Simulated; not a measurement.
# Charge state 0 of V_La in LaOF (R-3m), part 2 of 2

Aim: the structure, spin and electronic states of V_La in LaOF (R-3m) with charge 0. The model is a cell of 36 host atoms with 1 La taken out.

Plane-wave PAW DFT, PBEsol; relaxation and single points of a defect supercell.

So far: Starting point; Relaxing the atoms, PBEsol.

### 2. Relaxing the atoms, PBEsol (continued)

Level of this step: plane-wave PAW DFT, PBEsol; relaxation of all atoms of a defect supercell.

Relaxation path:

```
step  energy less that of the first step (eV)  largest force component (eV/Å)
   1                                   0.0000                          1.7026
   2                                  -0.9975                          1.2078
   3                                  -1.3042                          0.3484
   4                                  -1.3855                          0.3979
   5                                  -1.3486                          0.3304
   6                                  -1.4373                          0.1103
   7                                  -1.4395                          0.1670
   8                                  -1.4439                          0.0390
   9                                  -1.4449                          0.0305
  10                                  -1.4438                          0.0646
  11                                  -1.4455                          0.0123
```

Relaxation steps 5, 10 were tried and not accepted.

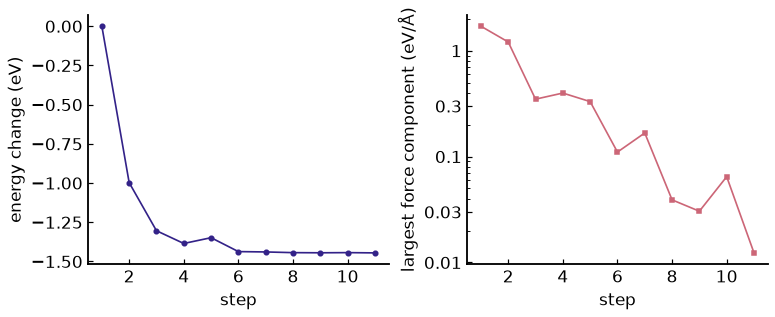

Energy and largest force along the relaxation.

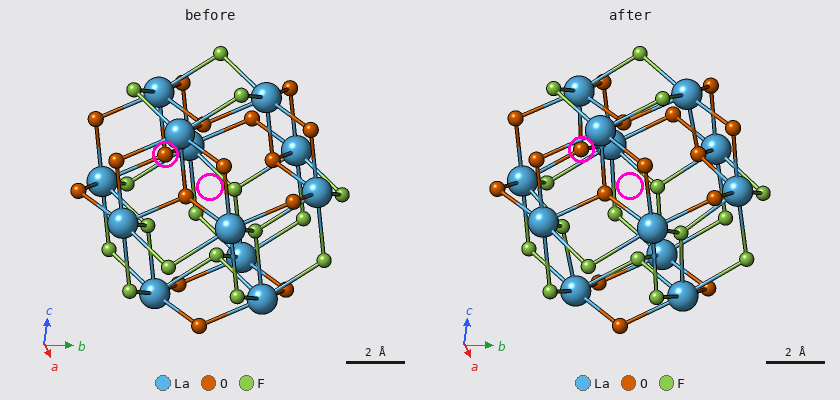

Before and after: the atoms that start within 5 Å of the centre. O8, which moves most, is ringed if it is among them. A ring with no atom in it marks the empty centre.

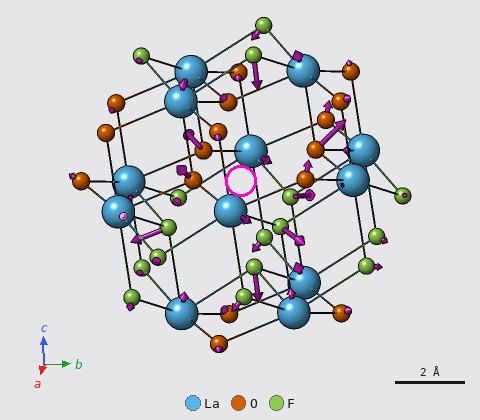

Displacements in the relaxation from the typed sites near the centre, exaggerated, the mean shift taken out; the longest in the cell stands for 0.28 Å. A ring marks the centre wherever it is empty.

The atoms that moved most (Å, from the sites as typed, ahead of the random displacement, the mean shift of all atoms taken out):

```
atom      dx      dy      dz  length
  O8   0.216  -0.159   0.070   0.277
 F34  -0.206   0.091  -0.078   0.238
 O14  -0.158  -0.092   0.137   0.228
 F16  -0.002  -0.219  -0.046   0.224
 F28   0.187   0.096  -0.054   0.217
 F11  -0.017   0.031  -0.179   0.182
 O26   0.002   0.113   0.104   0.154
La12  -0.014   0.047   0.084   0.097
```

The relaxed structure:

```xyz
35
Lattice="-4.0132 6.9511 0.0000 -12.0397 0.0000 0.0000 -2.0066 1.1585 6.6894" Properties=species:S:1:pos:R:3 pbc="T T T"
La   -2.0211    1.1580    1.5081
La   -6.0180    3.4733    5.1520
O    -4.0092    2.3080    5.8084
O    -4.0101    2.3486    0.8582
F    -2.0001    1.1406    4.1041
F    -5.9924    3.4591    2.5685
La   -6.0218    1.1848    1.5012
O    -7.8102    2.1577    5.8909
O    -8.0338    2.3611    0.9180
F    -5.9830    1.1261    4.0779
F   -10.0499    3.5058    2.4157
La  -10.0477    1.2045    1.5967
La  -14.0298    3.4753    5.1825
O   -12.1977    2.2247    5.9585
O   -12.0973    2.3292    0.8982
F   -10.0350    0.9385    4.0613
F   -14.0940    3.4419    2.5819
La   -4.0062    4.6482    1.5246
La   -8.0078    6.9014    5.1605
O    -5.9801    5.7973    5.8471
O    -6.0146    5.8007    0.8683
F    -3.9969    4.6500    4.1076
F    -8.0372    6.9906    2.5541
La   -8.0548    4.6413    1.5807
La  -12.0734    6.8973    5.1357
O   -10.0309    5.9052    5.9249
O   -10.0573    5.8343    0.8639
F    -7.8393    4.7298    4.0534
F   -12.0046    7.0040    2.5449
La  -12.0376    4.6286    1.5869
La  -16.0055    6.9678    5.1940
O   -14.0574    5.7628    5.8955
O   -14.0505    5.7988    0.9160
F   -12.2460    4.7241    4.0291
F   -16.0940    6.9510    2.5737
```

The largest force component ends at 0.0123 eV/Å, within the tolerance of 0.02 eV/Å. The energy fell by 1.45 eV, counted from the randomly displaced start.

The atoms nearest to the centre after the run:

```
atom  distance (Å)
  O9         2.425
 O26         2.541
 O14         2.618
  O8         2.680
 F11         2.767
 F28         2.768
 F16         2.774
 F34         2.790
```

### 3. Single point on the relaxed structure

This run also reports how far each state near the gap is spread, and the spin density at the nuclei.

Input file q0_M1.point/input.yaml:

```yaml
crystal:
  checkpoint: "../q0_M1.relax.run"
  host: checkpoint
basis:
  ecutwfc: 420
  xc_grid: 2
hamiltonian:
  xc: pbesol
kpoints:
  mp_grid: { grid: [1, 1, 1], shift: [0.25, 0.25, 0.25] }
magnetization:
  spin_polarized: true
  initial_magnetization: 1
  spin_locking: { lock_magnetization: hard }
scf:
  occupations: { method: fermi_dirac, width: 0.01 }
  max_iter: 80
output:
  forces: true
  eigenvalues: true
  charged_corrections:
    epsilon: [3.78, 3.78, 3.47]
    static_epsilon: [15.02, 15.02, 13.46]
    defect_position: [0.370951, 0.580634, 0.774294]
  eigenstates: { localisation: true }
  populations: true
  efg: {}
checkpoint:
  read: "../q0_M1.relax.run"
  write: "../q0_M1.point.run"
  compress: false
  write_wavefunctions: false
  write_every: 100000
```

Run with:

```sh
$ dft run input.yaml --threads 4 --pin off --max-ram 6594MiB --backend cpu --events-out ev --progress --plain --runs-dir out
```

Numbers of over 12 decimals in the logs are rounded to 6 here.

The log of the run:

```text
[...]
crystal.checkpoint: the structure is that of <dir>, a `relax` run, at its step 11: its result, under pbesol at a charge of 0 e; 35 atoms read, 0 with a starting moment; crystal.structure_sha256 for this input is
La: projections on atomic orbitals take those of the free atom [Kr 4d10] 4f0 5s2 5p6 5d1 6s2, of charge +0.00 (hamiltonian.pseudopotentials.projection_atoms); the dataset's partial waves leave at most 1.9e-5 of an orbital's norm unspanned inside its sphere
La: output.efg is read without spin–orbit coupling, which moves field gradients at and beside such atoms by some per cent and up to a factor of two; PAW files take it under magnetization.noncollinear and magnetization.spin_orbit
[...]
Crystal: 35 atoms, lattice volume = 559.829 Å³
Basis set: ecut = 420 eV, 10937 PW (Γ), exchange–correlation on 108×162×96 points (8 copies of the dense FFT grid, shifted against one another)
Bands: 174, of which v1, the nominal top of the filled ones, is band 139 counted from 1 (138 counted from 0)
Symmetry: 1 space group operations
[...]
k-points: 1
[...]
Stability of the state it starts from, as read at its close in the collinear treatment: not read negative (Ritz values of 1 − χ₀K, real part plus size of imaginary part, from 0.40 to 0.60, by its mixing steps under no symmetry); [...]
Starting moments: Σ|m| = 1 μB on 35 of 35 sites; this step starts from the density that it was given
[...]
iter 1 solved again at ethr=1.10e-10 eV; its pass at ethr=3.10e-3 eV (dr2=3.03e-7 eV) is discarded
[...]
SCF iter   6: F=-84170.747536 eV  HF=-84170.747536 eV  |F-HF|=4.26e-9  |Δ(HF+E_count)|=   1.76e-9  Δρ=8.34e-7 (↑6.34e-7 ↓8.34e-7)  dr2=6.07e-9  dr2_m=1.42e-9  M=1.000 μB ∫|m|=2.437 μB  ethr=1.92e-12  ⟨swp⟩=3.0  Hψ=669  notcnv=0
SCF 1 converged in 6 iterations: F = -84170.747536 eV  dr2 = 6.07e-9
[...]
SCF converged after 6 iterations
[...]
Magnetization: 1.0000 μB (139.0000 up, 138.0000 down)
Absolute magnetization: 2.4565 μB (∫|ρ↑−ρ↓|, with the PAW one-centre terms)
[...]
Per-site moments (μB) at R_I (Å): [(-0.00063244, 0.976051), (-0.00109827, 0.966416), (-0.029740, 0.985547), [... 32 left out ...]
Free energy (F): -84170.747536 eV
[...]
Internal energy: -84170.747337 eV  (E = F + TS)
E sigma→0 (E₀):  -84170.747437 eV
Entropy (-TS):   -0.000198 eV (-0.006 meV/atom)
Fermi energy:    7.189802 (↑ 7.189179, ↓ 7.234443) eV
[...]
--- Forces (eV/Å), atoms counted from 1 ---
  atom   1  La     0.00257761     0.00740281    -0.00194901
  atom   2  La     0.00168917    -0.00474276    -0.00422628
  [... 4 atoms left out ...]
  atom   7  La    -0.00820380     0.00891016     0.00626300
  atom   8  O      0.00059866    -0.00956404    -0.00042652
  atom   9  O      0.00351887    -0.00310777     0.00099416
  [... 1 atom left out ...]
  atom  11  F     -0.00126709    -0.00042301    -0.00223356
  [... 2 atoms left out ...]
  atom  14  O     -0.00216461     0.00316972     0.00198928
  [... 1 atom left out ...]
  atom  16  F     -0.00026641    -0.00349789    -0.00485110
  [... 7 atoms left out ...]
  atom  24  La     0.00333159    -0.00367876     0.00668837
  [... 1 atom left out ...]
  atom  26  O      0.00264912     0.00209348    -0.00329489
  [... 1 atom left out ...]
  atom  28  F      0.00068385    -0.00066254    -0.00533701
  [... 5 atoms left out ...]
  atom  34  F      0.00363441     0.00298101    -0.00112328
  [... 1 atom left out ...]
  max |Σ_I F_I| component: 1.63e-5 eV/Å
--- PAW observables at the nuclei: V_zz in 10²¹ V/m², potentials from the cell's mean, atoms counted from 1 ---
  [... 12 lines on atoms farther from the defect left out ...]
  atom   7  La V_zz =    +3.818288   η = 0.8276   by run symmetry: allowed
            electrostatic potential = -9875.455866 V   contact ρ = 2244024.432210 e/Å³   contact ρ_s (e/Å³): all electrons +0.092283, valence +0.085835
  atom   8  O  V_zz =   +10.291009   η = 0.1425   by run symmetry: allowed
[...]
atom   9  O  V_zz =   +10.283937   η = 0.2145   by run symmetry: allowed
[...]
atom  11  F  V_zz =    -1.544129   η = 0.0792   by run symmetry: allowed
[...]
atom  14  O  V_zz =   +10.922269   η = 0.1496   by run symmetry: allowed
[...]
atom  16  F  V_zz =    -2.048293   η = 0.3162   by run symmetry: allowed
[...]
atom  24  La V_zz =    -5.358341   η = 0.8571   by run symmetry: allowed
[...]
atom  26  O  V_zz =   +13.545300   η = 0.1025   by run symmetry: allowed
[...]
atom  28  F  V_zz =    -1.964872   η = 0.2582   by run symmetry: allowed
[...]
atom  34  F  V_zz =    -2.038399   η = 0.3857   by run symmetry: allowed
[...]
--- Band table (eV) ---
[...]
--- Löwdin populations: 35 sites ---
  site symbol       q [e]    m [muB]
     0     La     10.0381    -0.0008
     1     La     10.0119     0.0081
  [... 4 atoms left out ...]
     6     La     10.0322     0.0151
     7      O      6.3949    -0.3787
     8      O      6.3981     0.4991
  [... 1 atom left out ...]
    10      F      7.3742     0.0004
  [... 2 atoms left out ...]
    13      O      6.3983     0.4060
  [... 1 atom left out ...]
    15      F      7.3941    -0.0008
  [... 7 atoms left out ...]
    23     La     10.0133    -0.0274
  [... 1 atom left out ...]
    25      O      6.3933     0.5062
  [... 1 atom left out ...]
    27      F      7.3953    -0.0011
  [... 5 atoms left out ...]
    33      F      7.3889     0.0014
  [... 1 atom left out ...]
  spilling = 0.002048 (of n_electrons = 277.000000)
```

It took 20 s on 4 threads of Arm Neoverse V1, shared host; peak memory 1.3 GiB.

States next to the filling edge at the first k-point, on the run's own zero (eigenstates.tsv). The participation number counts the atoms that a state is spread over, of 35; bands count from 0.

```
spin  band  energy (eV)  occupation  participation  largest share on  share
down   132        6.837        1.00           13.6               O20   0.15
down   133        6.894        1.00           14.6               O32   0.10
down   134        6.980        1.00           10.3               O14   0.21
down   135        7.028        1.00           10.1               O26   0.23
down   136        7.051        1.00           11.6               O26   0.15
down   137        7.102        1.00           10.3               O14   0.20
down   138        7.366        0.00            7.4               O14   0.31
down   139        7.477        0.00            3.6                O9   0.37
down   140       12.020        0.00           18.7              La18   0.08
down   141       12.159        0.00           16.7               La1   0.11
down   142       12.232        0.00           17.7              La18   0.13
  up   133        6.792        1.00           10.8               O33   0.15
  up   134        6.842        1.00           10.9               O21   0.17
  up   135        6.902        1.00           13.4                O3   0.13
  up   136        6.916        1.00           11.1                O8   0.22
  up   137        6.972        1.00           11.1                O8   0.21
  up   138        7.123        1.00            8.3                O8   0.28
  up   139        7.256        0.00            6.0                O8   0.36
  up   140       12.015        0.00           18.7              La18   0.08
  up   141       12.143        0.00           16.7               La1   0.11
  up   142       12.230        0.00           17.9              La18   0.12
  up   143       12.285        0.00           16.0               La1   0.13
```

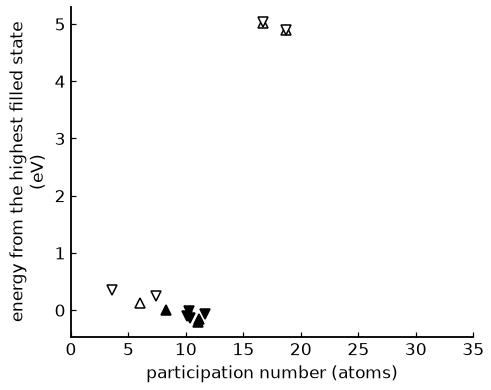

States next to the filling edge at the first k-point: energy against spread. Filled marks are occupied, open marks empty; triangles up and down are the spins.

Under PBEsol at one point at (¼, ¼, ¼), the highest filled state is spin up, spread over 8 of 35 atoms, and the lowest empty one, 0.13 eV above it, is spin up, spread over 6 of 35 atoms.

Löwdin populations of the atoms near the centre, and their excess over far atoms of the same element, which can also hold differences between inequivalent host sites (the log counts sites from 0):

```
atom  distance from the centre (Å)  electrons  excess
  O9                          2.43      6.398  -0.100
 O26                          2.54      6.393  -0.104
 O14                          2.62      6.398  -0.099
  O8                          2.68      6.395  -0.103
 F11                          2.77      7.374  -0.023
 F28                          2.77      7.395  -0.001
 F16                          2.77      7.394  -0.003
 F34                          2.79      7.389  -0.008
```

The largest moments in the atoms' spheres: O9 0.46, O26 0.45, O14 0.36, O8 -0.34, O27 -0.10, O33 0.06 μB.

From the caveats of place-levels on the PBEsol run of this state at one point at (¼, ¼, ¼), each cut to its opening words:

- charge 0 (1 μB): 4 of its atoms bear a moment where their sites in the host bear none, a quarter or more of an element's: the host was run without spin, so run it with spin

### 4. What came out

- charge: 0
- total moment: 1.00 μB, locked in the input
- energy over the lowest state of this charge, uncorrected: 0.07 eV
- energy gained in the first finished relaxation of this state as set up: 1.45 eV, from the randomly displaced start
- largest displacement from the ideal sites: 0.28 Å
- atoms nearest to the centre: O 2.43, O 2.54, O 2.62, O 2.68, F 2.77, F 2.77, F 2.77, F 2.79 Å
- highest filled state at the first k-point: spin up, spread over 8 of 35 atoms
- lowest empty state at the first k-point: 0.13 eV above it, spin up, spread over 6 of 35 atoms
- largest moment in an atom's sphere: 0.46 μB on O9; 1 other comes within a tenth of that

**Reading.** With three holes on this vacancy, spin 3/2 (3 μB) is the likely ground state, so this state at a lower moment may be an excited one. place-levels (PBEsol) holds charge 0 at 3 μB (lowest) and 1 μB (0.07 eV over the lowest), and puts (+1/0) at 0.00 eV (with band filling) (no change of the lowest state) and (0/−1) at -0.04 eV (with band filling) (no change of the lowest state) above the valence top, with a gap of 4.21 eV. At charge 0 the cell relaxes by 1.45 eV from its start (a figure that depends in part on that start) in its first finished relaxation; after the last one (PBEsol) atoms stand up to 0.28 Å from the ideal sites; at the first k-point the highest filled state is spread over 8 of 35 atoms and the lowest empty one lies 0.13 eV above it. Another run of this charge, with another spin or start, lies 0.07 eV lower under PBEsol at one point at (¼, ¼, ¼), a margin that sampling or further relaxation can turn. The energy fell by 1.446 eV from the randomly displaced start; against the sites as typed, O8 ends farthest off, by 0.28 Å, once the mean shift is taken out. What this leaves open: one k-point off the zone centre stands for the whole zone; the images are only 7.1 Å apart; PBEsol makes the gap too small and tends to spread out bound carriers; spin–orbit coupling, which can matter with heavy atoms, is left out.

[Logs are printed without paths, hosts, clocks, repeated set-up lines and the standing remarks that a program may print on its own settings, such as how far it seeks lower states.]

[Hosts, paths, dates, database ids (printed as entryN), source tags and the programs' standing remarks are cut or masked in the printed files.]

[A defect's name tells the site on which it was built; relaxed atoms can leave that site.]

[For some hosts the program warned that the k-mesh of the response run may be too coarse for force constants and the static dielectric constant; such warnings are not shown here.]
